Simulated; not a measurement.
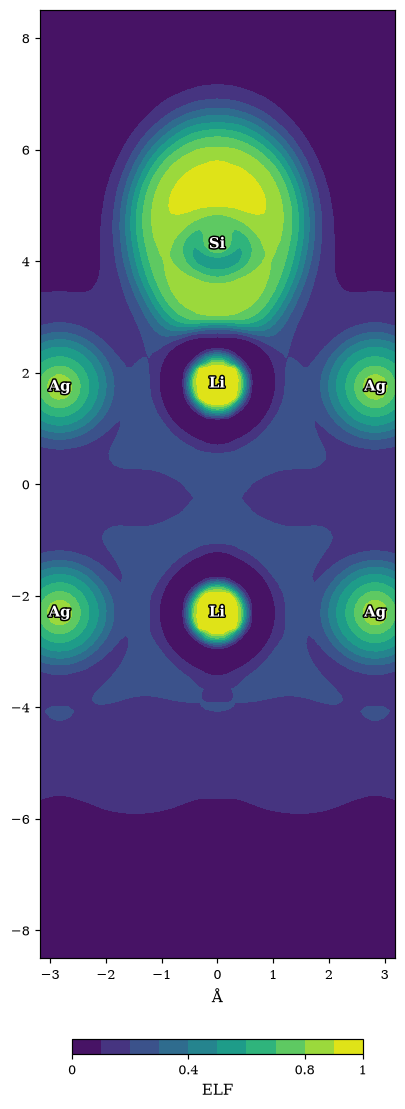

Li₂SiAg₆ (slab). ELF on the (11̄0) plane of the calculation cell, a cut from vacuum to vacuum.

Not relaxed (largest force 0.9 eV/Å).

All numbers below come from DFT PBE+D3(BJ), scalar-relativistic, plane waves, PAW.

Question: Describe what can be read from this map.

Answer: Atoms in the plane: Li, Ag and Si. Li–Si (2.50 Å): the ELF peaks at about 0.90 in the valence shell of Si, 0.9 Å from its nucleus, and is about 0.85 at the midpoint. Li–Ag (2.83 Å): the ELF is about 0.20 at the midpoint; no localised pair shows between them. The features right at Li and Ag lie inside the PAW spheres, where the map follows smoothed inner orbitals and isn't to be read closely.

Question: Metal or insulator at this level of theory?

Answer: It is metallic or semimetallic at this level of theory: no gap opens.

Cost: the PBE+D3(BJ) single point behind this (9 atoms in its input) took 40 s of wall time on one thread of Intel Xeon Platinum 8259CL (Skylake/Cascade Lake), with a peak memory of 0.67 GiB. The host was shared with other jobs. The program was a development build.
